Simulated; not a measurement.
**CH₃ClGeO: reading failed and doubtful runs**

Aim: try 3 inputs for CH₃ClGeO as typed, read how each ends, and find what has to change.

Computed with an electronic-structure code, Gaussian basis. Level: the settings change from run to run.

**1. The molecule**

An earlier PBE0-D4 in a triple-zeta def2 set relaxation fixed the geometry.

SMILES `[Cl][GeH]1[CH2][O]1`, 7 atoms, charge 0, spin multiplicity 1.

Atoms are counted from 1 here; the program's logs count them from 0.

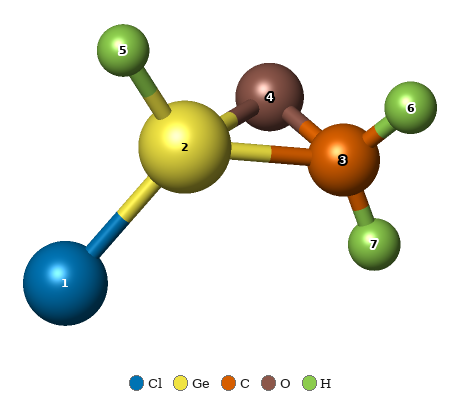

The geometry (chlorine blue, germanium yellow, carbon orange, oxygen brown, hydrogen green); atoms are numbered from 1 in the order of the file.

As a file:

```xyz
7
charge 0, multiplicity 1
Cl   -2.5782    0.0835   -0.2353
Ge   -0.4970    0.3537   -0.6090
C     0.7629   -0.1644    0.6995
O     0.4730   -1.1477   -0.3102
H    -0.2735    0.9875   -1.9723
H     1.7800    0.2263    0.6858
H     0.3939   -0.4069    1.6958
```

**2. Input 1**

Input file in.yaml:

```yaml
crystal:
  periodic: [false, false, false]
  atoms:
    - {symbol: Cl, position_ang: [-2.656039, 0.207275, -0.058410]}
    - {symbol: Ge, position_ang: [-0.545975, 0.387809, -0.632825]}
    - {symbol: C, position_ang: [0.907057, -0.159668, 0.805192]}
    - {symbol: O, position_ang: [0.463489, -1.151035, -0.307797]}
    - {symbol: H, position_ang: [-0.294457, 1.049157, -1.864195]}
    - {symbol: H, position_ang: [1.743807, 0.131348, 0.704520]}
    - {symbol: H, position_ang: [0.408253, -0.436727, 1.884446]}
basis:
  gaussian: {orbitals: ANO-RCC-VTZP}
hamiltonian: {xc: {name: rPW86-PBE}}
scf: {lower_state_search: light}
relax: {f_tol: 0.0001, max_steps: 1}
```

The run is started by

```bash
dft run in.yaml --threads 2 --pin off --events-out ev --progress --plain --max-ram 4352MiB
```

What it wrote:

```text
Functional definition: rPW86-PBE
  name "rPW86-PBE"
  cite "Murray, Lee & Langreth, J. Chem. Theory Comput. 5, 2754 (2009) doi:10.1021/ct900365q"
  cite "Perdew, Burke & Ernzerhof, Phys. Rev. Lett. 77, 3865 (1996) doi:10.1103/PhysRevLett.77.3865"
  parent pbe
  exchange = rpw86_x
  correlation = pbe_c
1372 factors; their error is unknown
mean field evaluation 1: about -72836.2932 eV, gradient 7.9e1 eV
mean field evaluation 2: about -72671.6792 eV, gradient 2.4e2 eV
mean field evaluation 4: about -72846.0962 eV, gradient 4.4e1 eV
mean field evaluation 8: about -72849.7772 eV, gradient 4.5e-1 eV
mean field evaluation 16: about -72849.7384 eV, gradient 4.4e-4 eV
mean field -72849.73837207 eV, -2677.1785058475 hartree, gradient 8.0e-6 eV, S^2 0.000000; 0 other end points of the search recorded, 0 dependent functions left out
the calculation of the forces begins
reference -72849.73853216 eV, -2677.1785117307 hartree; 33, 33 occupied and 146, 146 virtual orbitals, 1372 factors
relax step   1: F+E_penalty+E_count = -72849.73837207 eV  Δ(F+E_penalty+E_count) = +0.000e0 eV  max|allowed force component| = 1.477e1 eV/Å  Δτ_max = 0.0000 Å  (34 SCF iters, accepted)
Error: geometry relaxation did not converge after 1 steps: max|allowed force component| = 1.48e1 eV/Å (threshold 1.0e-4). Raise `relax.max_steps` over both its present limit and 1, loosen `relax.f_tol`, or start from a geometry closer to equilibrium. Where this run's directory can be resumed (`checkpoint.write`), a resume goes on for up to `relax.max_steps` more
```

Wall time 5.5 s (2 threads of AMD EPYC 9R45, shared host); peak memory 0.37 GiB.

Diagnosis: The run did not converge. The relaxation is allowed too few steps for its threshold. The start was also shaken off the relaxed geometry, so there is far to go. Cure: raise relax.max_steps.

**3. Input 2**

Input file in.yaml:

```yaml
crystal:
  periodic: [false, false, false]
  atoms:
    - {symbol: Cl, position_ang: [-2.549871, 0.085678, -0.311062]}
    - {symbol: Ge, position_ang: [-0.537472, 0.499105, -0.586023]}
    - {symbol: C, position_ang: [0.700030, -0.153237, 0.580689]}
    - {symbol: O, position_ang: [0.500111, -1.006267, -0.252869]}
    - {symbol: H, position_ang: [-0.342318, 0.818773, -1.956113]}
    - {symbol: H, position_ang: [1.736252, 0.222805, 0.718997]}
    - {symbol: H, position_ang: [0.582658, -0.331075, 1.819094]}
basis:
  gaussian: {orbitals: def2-mTZVP, fitting: {mean_field: def2-universal-jkfit}, final_grid: {core_spheres: 8, valence_spheres: 7, degree: 23}}
hamiltonian: {xc: {name: PBE0-DH}}
accuracy: high
relax: {f_tol: 0.0001, max_steps: 3}
```

The command is unchanged.

What it wrote:

```text
Functional definition: PBE0-DH
  name "PBE0-DH"
  cite "Brémond & Adamo, J. Chem. Phys. 135, 024106 (2011) doi:10.1063/1.3604569"
  cite "Perdew, Burke & Ernzerhof, Phys. Rev. Lett. 77, 3865 (1996) doi:10.1103/PhysRevLett.77.3865"
  parameter a = 1/2
  parameter c = 1/8
  exchange = (1 - a)*pbe_x + a*exact_x
  correlation = (1 - c)*pbe_c + c*(mp2_os + mp2_ss)
600 factors; integrals over basis functions are off by at most 8.8e-1 eV
mean field evaluation 1: about -72145.6519 eV, gradient 5.5e1 eV
mean field evaluation 2: about -72145.6514 eV, gradient 5.5e1 eV
mean field evaluation 4: about -72151.5861 eV, gradient 7.9e0 eV
mean field evaluation 8: about -72151.7090 eV, gradient 3.6e-2 eV
mean field evaluation 16: about -72151.7091 eV, gradient 2.4e-5 eV
mean field -72151.70907032 eV, -2651.5264021494 hartree, gradient 4.7e-8 eV, S^2 0.000000; 0 other end points of the search recorded, 0 dependent functions left out
16 core orbitals not correlated: weight in the atoms' cores, before any rotation towards them, 1.000 or more for the frozen orbitals, at most 0.000 for the correlated occupied ones
reference -72151.70907239 eV, -2651.5264022256 hartree; 17, 17 occupied and 77, 77 virtual orbitals, 600 factors
second order -23.19112419 eV of doubles, -0.00000000 eV of singles
the calculation of the forces begins
relax step   1: F+E_penalty+E_count = -72154.60796085 eV  Δ(F+E_penalty+E_count) = +0.000e0 eV  max|allowed force component| = 1.138e1 eV/Å  Δτ_max = 0.0000 Å  (44 SCF iters, accepted)
these checks for a lower state are left out or cut short: starts, cluster_reference, orbital_swaps, neighbouring_geometries, increment
600 factors; integrals over basis functions are off by at most 8.8e-1 eV
mean field evaluation 32: about -72152.9430 eV, gradient 2.3e-8 eV
mean field -72152.94296085 eV, -2651.5717467899 hartree, gradient 2.3e-8 eV, S^2 0.000000; 0 other end points of the search recorded, 0 dependent functions left out
16 core orbitals not correlated: weight in the atoms' cores, before any rotation towards them, 1.000 or more for the frozen orbitals, at most 0.000 for the correlated occupied ones
reference -72152.94296285 eV, -2651.5717468636 hartree; 17, 17 occupied and 77, 77 virtual orbitals, 600 factors
second order -23.37239107 eV of doubles, -0.00000000 eV of singles
the calculation of the forces begins
relax step   2: F+E_penalty+E_count = -72155.86450973 eV  Δ(F+E_penalty+E_count) = -1.257e0 eV  max|allowed force component| = 5.124e0 eV/Å  Δτ_max = 0.1938 Å  (48 SCF iters, accepted)
these checks for a lower state are left out or cut short: starts, cluster_reference, orbital_swaps, neighbouring_geometries, increment
600 factors; integrals over basis functions are off by at most 8.8e-1 eV
mean field -72153.25657699 eV, -2651.5832719707 hartree, gradient 4.8e-8 eV, S^2 0.000000; 0 other end points of the search recorded, 0 dependent functions left out
16 core orbitals not correlated: weight in the atoms' cores, before any rotation towards them, 1.000 or more for the frozen orbitals, at most 0.000 for the correlated occupied ones
reference -72153.25657891 eV, -2651.5832720409 hartree; 17, 17 occupied and 77, 77 virtual orbitals, 600 factors
second order -23.39744687 eV of doubles, -0.00000000 eV of singles
the calculation of the forces begins
relax step   3: F+E_penalty+E_count = -72156.18125785 eV  Δ(F+E_penalty+E_count) = -3.167e-1 eV  max|allowed force component| = 8.618e-1 eV/Å  Δτ_max = 0.0705 Å  (44 SCF iters, accepted)
Error: geometry relaxation did not converge after 3 steps: max|allowed force component| = 8.62e-1 eV/Å (threshold 1.0e-4). Raise `relax.max_steps` over both its present limit and 3, loosen `relax.f_tol`, or start from a geometry closer to equilibrium. Where this run's directory can be resumed (`checkpoint.write`), a resume goes on for up to `relax.max_steps` more
```

Run time: 3.9 s. Hardware: 2 threads of AMD EPYC 9R45, shared host.

**Diagnosis.** The run did not converge. The relaxation is allowed too few steps for its threshold. The start was also shaken off the relaxed geometry, so there is far to go. Its coordinates are also moved off the relaxed structure. Fix: raise relax.max_steps.

**4. Input 3**

Input file in.yaml:

```yaml
crystal:
  periodic: [false, false, false]
  atoms:
    - {symbol: Cl, position_ang: [-4.872035, 0.157812, -0.444690]}
    - {symbol: Ge, position_ang: [-0.939122, 0.668334, -1.150775]}
    - {symbol: C, position_ang: [1.441749, -0.310728, 1.321787]}
    - {symbol: O, position_ang: [0.893822, -2.168765, -0.586166]}
    - {symbol: H, position_ang: [-0.516836, 1.866122, -3.727115]}
    - {symbol: H, position_ang: [3.363629, 0.427628, 1.295891]}
    - {symbol: H, position_ang: [0.744446, -0.768901, 3.204517]}
basis:
  gaussian: {orbitals: def2-TZVPD, nuclear_model: gaussian, point_charges: [{charge: 0.50, position_ang: [6.293, 0.323, -0.074]}]}
magnetization: {spin_polarized: true, initial_magnetization: 0}
hamiltonian: {xc: {name: BLYP}}
scf: {lower_state_search: light}
output: {forces: true}
```

Same command.

What it wrote:

```text
Functional definition: BLYP
  name "BLYP"
  cite "Becke, Phys. Rev. A 38, 3098 (1988) doi:10.1103/PhysRevA.38.3098"
  cite "Lee, Yang & Parr, Phys. Rev. B 37, 785 (1988) doi:10.1103/PhysRevB.37.785"
  parameter beta = 0.0042
  parameter a = 0.04918
  parameter b = 0.132
  parameter c = 0.2533
  parameter d = 0.349
  exchange = b88_x(beta = beta)
  correlation = lyp_c(a = a, b = b, c = c, d = d)
1164 factors; their error is unknown
mean field evaluation 1: about -72110.9012 eV, gradient 7.6e1 eV
mean field evaluation 2: about -71378.6431 eV, gradient 1.6e2 eV
mean field evaluation 4: about -72047.0402 eV, gradient 9.8e1 eV
mean field evaluation 8: about -72155.0468 eV, gradient 5.0e0 eV
mean field evaluation 16: about -72156.0271 eV, gradient 1.5e-1 eV
mean field evaluation 32: about -72157.3441 eV, gradient 3.3e-5 eV
mean field evaluation 64: about -72157.1401 eV, gradient 1.9e-1 eV
mean field evaluation 96: about -72156.6805 eV, gradient 5.5e0 eV
mean field evaluation 128: about -72156.9557 eV, gradient 4.9e0 eV
mean field evaluation 160: about -72156.0146 eV, gradient 4.5e0 eV
mean field evaluation 192: about -72157.1872 eV, gradient 2.7e0 eV
mean field -72157.34407906 eV, -2651.7334849011 hartree, gradient 7.5e-6 eV, S^2 2.211816; 12 other end points of the search recorded, 0 dependent functions left out
the calculation of the forces begins
reference -72157.34460869 eV, -2651.7335043647 hartree; 33, 33 occupied and 171, 171 virtual orbitals, 1164 factors
Total energy: -72157.34460869 eV, -2651.7335043647 hartree
Atom 0 at    -4.872035     0.157812    -0.444690 Å, force     0.602249     0.087262    -0.103579 eV/Å
Atom 1 at    -0.939122     0.668334    -1.150775 Å, force     0.216371    -0.505581    -0.166309 eV/Å
Atom 2 at     1.441749    -0.310728     1.321787 Å, force     0.509051     0.068426     0.696301 eV/Å
Atom 3 at     0.893822    -2.168765    -0.586166 Å, force    -0.127345     1.207108     0.531558 eV/Å
Atom 4 at    -0.516836     1.866122    -3.727115 Å, force    -0.083148    -0.390271     0.840477 eV/Å
Atom 5 at     3.363629     0.427628     1.295891 Å, force    -1.882439    -0.852812     0.063543 eV/Å
Atom 6 at     0.744446    -0.768901     3.204517 Å, force     0.823026     0.404188    -1.899804 eV/Å
Dipole moment:    -0.031751     0.643608    -0.369559 e Å
```

It took 25 s on 2 threads of AMD EPYC 9R45, shared host; peak memory 0.61 GiB.

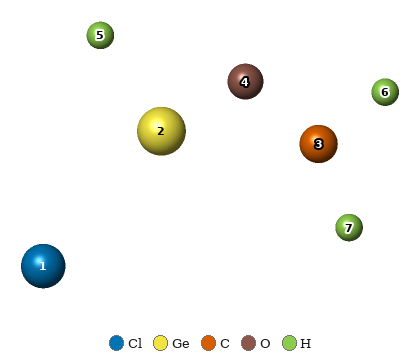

The geometry of this input.

**Diagnosis.** It ended without an error, which proves nothing about the input. The coordinates are in bohr but typed as ångström. The shortest distance is 2.06 Å (C3–H6), against 1.09 Å in the relaxed molecule. Its energy is no property of the relaxed molecule. To mend it, take the coordinates from the file in ångström, and remove the point charge.

**5. How the tries ended**

| input | level | ended | cause | time |
| --- | --- | --- | --- | --- |
| 1 | rPW86-PBE/ANO-RCC-VTZP | not converged | the relaxation is allowed too few steps for its threshold | 5.5 s |
| 2 | PBE0-DH/def2-mTZVP | not converged | the relaxation is allowed too few steps for its threshold | 3.9 s |
| 3 | BLYP/def2-TZVPD | converged | the coordinates are in bohr but typed as ångström | 25 s |

**Reading.** 2 not converged, 1 converged. The dangerous case is the input that converges on a wrong geometry, charge, spin, basis or grid: often only a look at the input shows it.
